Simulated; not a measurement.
**Bilayer T-TaS2: surface electronic structure**

Wanted: the bands by layer, the work function or ionisation potential, and valence spectra of bilayer T-TaS2. The plain 1×1 cell leaves out the charge-density wave that the real sheet forms. Spin–orbit coupling is left out of the bands unless a step names it.

Method: DFT, LDA, plane-wave PAW, default files, scalar-relativistic.

## Step 1: Set-up

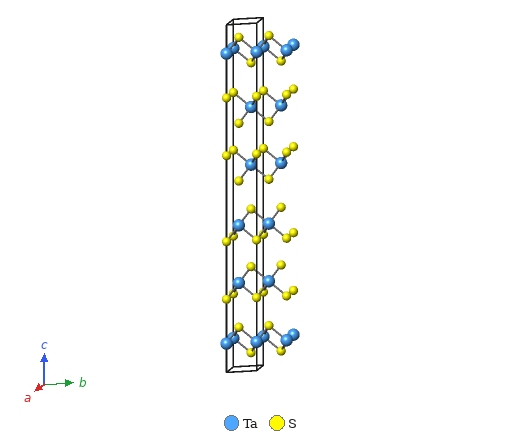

Start, viewed slightly off an axis; tantalum blue, sulfur yellow. 1×2×1 cells are drawn. This picture shows the conventional cell, with its axes. Bonds to atoms that aren't drawn are left out. Some periodic images of atoms are drawn too.

## Step 2: The crystal that the slab is cut from

The crystal itself, as given and without relaxation, is the reference for what the surface changes.

Input file input.yaml:

```yaml
crystal:
  lattice:
    - [1.6909062344, 0.9762451696, 12.635829698]
    - [-1.6909062344, 0.9762451696, 12.635829698]
    - [0.0, -1.9524903392, 12.635829698]
  atoms:
    - { symbol: Ta, position: [0.91709681, 0.91709681, 0.91709681] }
    - { symbol: Ta, position: [0.08290319, 0.08290319, 0.08290319] }
    - { symbol: S, position: [0.62371844, 0.62371844, 0.62371844] }
    - { symbol: S, position: [0.37628156, 0.37628156, 0.37628156] }
    - { symbol: S, position: [0.78955356, 0.78955356, 0.78955356] }
    - { symbol: S, position: [0.21044644, 0.21044644, 0.21044644] }
kpoints:
  mp_grid: { grid: [14, 14, 14] }
scf:
  occupations: { method: fermi_dirac, width: 0.05 }
  n_extra_bands: 12
hamiltonian:
  xc: lda
  pseudopotentials: { kind: paw }
output:
  forces: true
  stress: true
  efg: { contact_densities: true }
  dos:
    projected: true
    de: 0.05
    e_range: [-30, 12]
    nscf_kmesh: { grid: [18, 18, 18] }
```

The run is started by

```sh
$ dft run input.yaml --threads 2 --pin off --max-ram 4096MiB --backend cpu --events-out ev --progress --plain --runs-dir out
```

Numbers of over 12 decimals in the logs are rounded to 6 here.

Log:

```text
basis.fft_grid_basis auto: the FFT boxes are laid along the combinations [[1, 0, -1], [0, 1, -1], [0, 0, 1]] of the cell's own vectors, 3.382, 3.382 and 12.786 Å long. The dense box has 24×24×90 points. Along the cell's own vectors, as sized, it would have 90×90×90, 14.06 times as many. Of the 12 symmetry operations that the crystal satisfies within crystal.symmetry.tolerance (time reversal apart; of a slab, those th [...]
scf.n_extra_bands = 12 over 25 filled bands (N_el = 50.0): the run solves 37 bands
Ta: output.efg is read without spin–orbit coupling, which moves field gradients at and beside such atoms by some per cent and up to a factor of two; PAW files take it under magnetization.noncollinear and magnetization.spin_orbit
Engine: dft, x86_64-unknown-linux-gnu
Pseudopotentials: kind: paw
Pseudopotential: Ta, paw, valence charge 13, recommended cutoff 420 eV (normal), Ta.paw
Pseudopotential: S, paw, valence charge 6, recommended cutoff 420 eV (normal), S.paw
Functional definition: SPW92
  exchange = slater_x
  correlation = pw_c
Crystal: 6 atoms, lattice volume = 125.151 Å³
Basis set: ecut = 420 eV, 2449 PW (Γ), FFT grids on a1−a3, a2−a3, a3
Bands: 37, of which v1, the nominal top of the filled ones, is band 25 counted from 1 (24 counted from 0)
Symmetry: 12 space group operations
Space group: R-3m (ITA 166), of the structure as read, at distance tolerance 5.0e-5 Å
k-points: 288 of 2744
Non-local potential: Ta, projectors of the file, l = 0: 3, l = 1: 2, l = 2: 2, l = 3: 1
Non-local potential: S, projectors of the file, l = 0: 2, l = 1: 2, l = 2: 2
PAW form: soft (Blöchl's): semilocal exchange-correlation on the pseudo side does not see the compensation charge
PAW frozen core: Ta, regenerated for the run's functional, and the local potential with it (the file was generated under x = pbe(κ = 0.804, μ = 0.219515), c = pbe(β = 0.066725))
PAW frozen core: S, regenerated for the run's functional, and the local potential with it (the file was generated under x = pbe(κ = 0.804, μ = 0.219515), c = pbe(β = 0.066725))
PAW one-centre angular grid: Ta, 590 points (default); XC on 64 Gauss nodes
PAW one-centre angular grid: S, 110 points (default); XC on 64 Gauss nodes
Initial density: superposition of atomic densities (neutral atoms: chi_scale 0, normalization atom), corrected by the library's trained network
Initial wavefunctions: pseudopotential atomic-orbital guess
Functional: x = slater, c = lda
SCF iter   1: F=—  HF=-22849.798074 eV  |F-HF|=—  |Δ(HF+E_count)|=         —  Δρ=7.99e-3  dr2=1.61e-1  ethr=1.77e-3  ⟨swp⟩=5.9  Hψ=48221  notcnv=0  defer=430
preconditioner: auto → LDOS  [metal: Δε(μ)=0.003 eV  Ē_g=9.436 eV  σ=0.050 eV  W_gap=0.01  n_scr=32 (ndim 8)  ℏωp=19.4 eV  f_vac=0.034  D(μ)=3.72/eV (n_scr^D=32)  β→1.0]
SCF iter   2: F=—  HF=-22849.770513 eV  |F-HF|=—  |Δ(HF+E_count)|=   2.76e-2  Δρ=2.60e-3  dr2=4.45e-3  ethr=3.22e-4  ⟨swp⟩=2.0  Hψ=14877  notcnv=0  defer=1427
SCF iter   3: F=—  HF=-22849.769736 eV  |F-HF|=—  |Δ(HF+E_count)|=   7.77e-4  Δρ=1.04e-3  dr2=2.19e-3  ethr=8.90e-6  ⟨swp⟩=2.0  Hψ=14149  notcnv=0  defer=1427
SCF iter   4: F=—  HF=-22849.769192 eV  |F-HF|=—  |Δ(HF+E_count)|=   5.44e-4  Δρ=1.88e-4  dr2=1.11e-4  ethr=4.37e-6  ⟨swp⟩=2.0  Hψ=14134  notcnv=0  defer=1427
SCF iter   5: F=—  HF=-22849.769175 eV  |F-HF|=—  |Δ(HF+E_count)|=   1.68e-5  Δρ=5.21e-5  dr2=4.41e-6  ethr=2.21e-7  ⟨swp⟩=2.0  Hψ=13022  notcnv=0  defer=1427
SCF iter   6: F=—  HF=-22849.769174 eV  |F-HF|=—  |Δ(HF+E_count)|=   1.78e-6  Δρ=1.11e-5  dr2=8.92e-8  ethr=2.00e-10  ⟨swp⟩=10.3  Hψ=59902  notcnv=0
SCF iter   7: F=-22849.769174 eV  HF=-22849.769174 eV  |F-HF|=6.29e-10  |Δ(HF+E_count)|=   1.77e-8  Δρ=1.65e-6  dr2=2.85e-9  ethr=1.78e-10  ⟨swp⟩=3.0  Hψ=31229  notcnv=0
SCF 1 converged in 7 iterations: F = -22849.769174 eV  dr2 = 2.85e-9
  greatest PAW one-centre occupation: 1.000 electrons in one spin orbital (limit 2), on the Ta atom at site 1 (counted from 0), in its partial waves of l = 0
NSCF: frozen V_eff on 580 k-points
SCF converged after 7 iterations
Free energy (F): -22849.769174 eV
Harris-Foulkes:  -22849.769174 eV  (|F-HF|=6.29e-10)
Internal energy: -22849.740258 eV  (E = F + TS)
E sigma→0 (E₀):  -22849.754716 eV
Entropy (-TS):   -0.028916 eV (-4.819 meV/atom)
Fermi energy:    8.993005 eV
--- Per-component energies (eV) ---
  E_band       = -449.308396
  E_kinetic    = 1159.268210
  E_local      = -3254.265981  (includes V_loc(G=0)·N_el)
  E_nonlocal   = 157.337657
  E_hartree    = 1252.483883
  E_xc         = -818.426056
  E_vxc        = -758.719765  (∫ρ·V_xc dr)
  E_paw        = -18572.634195  (= ΣΔE_a)
  E_vpaw       = -257.894659  (= ΣTr[D̂ρ^β])
  E_aug_tail   = 0.000282  (compensation charges beyond the density's cutoff)
  E_ewald      = -2774.634655
  E_core_change = 1.130596  (= ΣΔE_core)
  E_smearing   = -0.028916  (= −TS)
  E_closure    = -0.000000  (closes the sum)
  Σ components = -22849.769174   (vs F -22849.769174, Δ=0.00e0)
--- Forces (eV/Å), atoms counted from 1 ---
  atom   1  Ta    -0.00000000    -0.00000000    -0.00580731
  atom   2  Ta     0.00000000     0.00000000     0.00580731
  atom   3  S     -0.00000000     0.00000000    -0.22577778
  atom   4  S      0.00000000    -0.00000000     0.22577778
  atom   5  S     -0.00000000     0.00000000    -0.25752051
  atom   6  S      0.00000000    -0.00000000     0.25752051
  max |Σ_I F_I| component: 5.55e-17 eV/Å
--- Stress (GPa, compression-positive) ---
       -6.032569       0.000000       0.000000
        0.000000      -6.032569       0.000000
        0.000000       0.000000      -3.771048
  P = ⅓ Tr σ = -5.2787 GPa (-52.787 kbar)
--- PAW observables at the nuclei: V_zz in 10²¹ V/m², potentials from the cell's mean, atoms counted from 1 ---
  atom   1  Ta V_zz =   -17.370043   η = 0.0000   by run symmetry: allowed
            electrostatic potential = -14486.739025 V   contact ρ = 8123674.551143 e/Å³
  atom   2  Ta V_zz =   -17.370043   η = 0.0000   by run symmetry: allowed
            electrostatic potential = -14486.739025 V   contact ρ = 8123674.551143 e/Å³
  atom   3  S  V_zz =    -1.401321   η = 0.0000   by run symmetry: allowed
            electrostatic potential = -1636.297607 V   contact ρ = 19606.329287 e/Å³
  atom   4  S  V_zz =    -1.401321   η = 0.0000   by run symmetry: allowed
            electrostatic potential = -1636.297607 V   contact ρ = 19606.329287 e/Å³
  atom   5  S  V_zz =    -1.513418   η = 0.0000   by run symmetry: allowed
            electrostatic potential = -1636.313940 V   contact ρ = 19606.332950 e/Å³
  atom   6  S  V_zz =    -1.513418   η = 0.0000   by run symmetry: allowed
            electrostatic potential = -1636.313940 V   contact ρ = 19606.332950 e/Å³
--- Band table (eV; the first three rows and the last of 288) ---
  k-point 0: bands = [... 21 lower, 8.2193, 8.2867, 8.2867, 9.0432, 9.0432, 9.0437, 9.0437, 9.1354, ... 8 higher]
  k-point 1: bands = [... 21 lower, 7.6505, 7.8816, 7.9500, 9.0537, 9.1622, 9.3906, 9.4132, 9.4178, ... 8 higher]
  k-point 2: bands = [... 21 lower, 7.4027, 7.4764, 7.5555, 8.8948, 9.0294, 9.8237, 9.9265, 9.9442, ... 8 higher]
  k-point 287: bands = [... 21 lower, 8.2521, 8.2536, 8.2536, 9.0370, 9.0370, 9.0496, 9.0496, 9.5945, ... 8 higher]
```

Wall time 84 s (2 threads of Intel Xeon Platinum 8259CL at 2.50GHz (Skylake/Cascade Lake), shared host); peak memory 1.4 GiB.

The column dr2 measures how far the density is from self-consistency, as an energy; F and HF (Harris–Foulkes) agree once it is small.

Numbers from this step:

| Item | Value |
| --- | --- |
| free energy | -22849.7692 eV |
| energy at zero smearing | -22849.7547 eV |
| smearing term TS | 0.02892 eV |
| Fermi energy | 8.993 eV |
| symmetry operations | 12 |
| pressure | -5.279 GPa |
| zero of energy | Fermi level |
| share of occupied states in no projected shell | 0.011 of the occupied states in the window |
| DOS at the Fermi level | 3.249 states/eV/cell |

The DOS has structure finer than the step of the table below, so its rows give means over 1 eV, whole bins alone (the curve runs from -16.2 to 5.03 eV). Peaks (eV: height): total -13.0: 11.7, -5.1: 7.91, -3.8: 14.5, 2.6: 8.43; S 3p -5.1: 5.65, -3.8: 8.67, -2.6: 4.83, 3.9: 2.54; Ta 5d -3.8: 5.30, 0.1: 3.26, 2.6: 7.02, 3.9: 3.18; S 3s -13.0: 9.63; Ta 6s -13.2: 0.403, -5.8: 0.443, 2.6: 0.574, 4.6: 0.329.

* holds the states left over by the projection beside any projected weight of its own. DOS against E, zero at the Fermi level; means over each step; values in states/eV/cell:

| E (eV) | total | S 3p | Ta 5d | S 3s | Ta 6s | Ta 6p* |
| --- | --- | --- | --- | --- | --- | --- |
| -15 | 0.109 | 0.00215 | 6.2e-5 | 0.0626 | 0.0440 | 1.4e-4 |
| -14 | 1.24 | 0.0424 | 0.0183 | 0.806 | 0.368 | 0.00826 |
| -13 | 6.42 | 0.110 | 0.819 | 5.20 | 0.222 | 0.0528 |
| -12 | 0.230 | 0.00400 | 0.00760 | 0.214 | 0.00148 | 0.00297 |
| -11 | 0 | 0 | 0 | 0 | 0 | 0 |
| -10 | 0 | 0 | 0 | 0 | 0 | 0 |
| -9 | 0 | 0 | 0 | 0 | 0 | 0 |
| -8 | 0 | 0 | 0 | 0 | 0 | 0 |
| -7 | 0.294 | 0.167 | 0.0789 | 0.00483 | 0.0397 | 0.00318 |
| -6 | 2.88 | 1.71 | 0.726 | 0.134 | 0.284 | 0.0348 |
| -5 | 4.98 | 3.39 | 1.19 | 0.153 | 0.140 | 0.104 |
| -4 | 7.40 | 4.65 | 2.33 | 0.220 | 0.0651 | 0.123 |
| -3 | 4.31 | 3.36 | 0.675 | 0.136 | 0.0391 | 0.101 |
| -2 | 3.75 | 3.14 | 0.461 | 0.0558 | 0.0132 | 0.0796 |
| -1 | 1.19 | 0.550 | 0.574 | 0.0212 | 0.0116 | 0.0291 |
| 0 | 2.79 | 0.743 | 1.91 | 0.0323 | 0.0230 | 0.0848 |
| 1 | 2.98 | 0.951 | 1.90 | 0.0119 | 0.0236 | 0.0934 |
| 2 | 3.88 | 0.709 | 2.98 | 0.0139 | 0.0778 | 0.0941 |
| 3 | 2.63 | 0.468 | 1.83 | 0.0580 | 0.113 | 0.165 |
| 4 | 4.45 | 1.55 | 2.11 | 0.148 | 0.0592 | 0.577 |

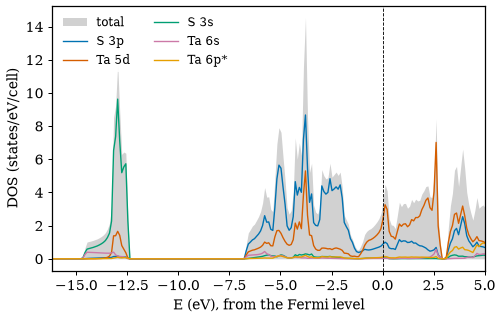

DOS against E.

Recipe: projected DOS times atomic cross section and asymmetry factor (unpolarised light, 54.7° from the beam), occupied states only, Fermi edge at 20 K, a Lorentzian width of 0.05 eV growing by 0.08 eV per eV of binding energy, and a resolution of 0.2 eV. The files freeze Ta 4f, so the spectra stop above those lines. Curves are cut 10 eV under the photon energy, above any shell that the free atom's threshold puts out of reach, or at the lower edge of the window: 16.2 eV at 40.8 eV, 16.2 eV at 1486.7 eV and 16.2 eV at 8047.8 eV. Matrix elements of the solid and inelastic losses aren't modelled, nor non-dipole terms, which matter above 3 keV.

How the area divides among the shells (%):

| shell | 40.8 eV | 1486.7 eV | 8047.8 eV |
| --- | --- | --- | --- |
| Ta 6s | 0.1 | 1.3 | 5.4 |
| Ta 5d | 73.4 | 44.7 | 47.2 |
| S 3s | 10.0 | 32.5 | 40.8 |
| S 3p | 16.3 | 21.2 | 5.8 |

Cross sections used, in Mb an electron:

| shell | 40.8 eV | 1486.7 eV | 8047.8 eV |
| --- | --- | --- | --- |
| Ta 6s | 0.013 | 2.3e-4 | 1.1e-5 |
| Ta 5d | 1.4 | 0.0012 | 1.6e-5 |
| S 3s | 0.21 | 9.8e-4 | 1.5e-5 |
| S 3p | 0.14 | 2.5e-4 | 8.4e-7 |

At this lattice the functional leaves a pressure of -5.3 GPa, which narrows the bands against the functional's own equilibrium. At the Fermi level the DOS is 3.25 states/eV a cell, and on the broadened curves Ta 5d holds 69 % of the total there.

(Continued in part 2 of 4.)

[Logs are printed without paths, hosts, clocks, repeated set-up lines and the standing remarks that a program may print on its own settings, such as how far it seeks lower states.]

[Hosts, paths, dates, database ids (printed as entryN), source tags and the programs' standing remarks are cut or masked in the printed files.]

[Maps of the electrostatic potential energy from the program leave out the sawtooth potential of an applied field or a dipole correction, so their vacuum need not be flat; work functions include it.]
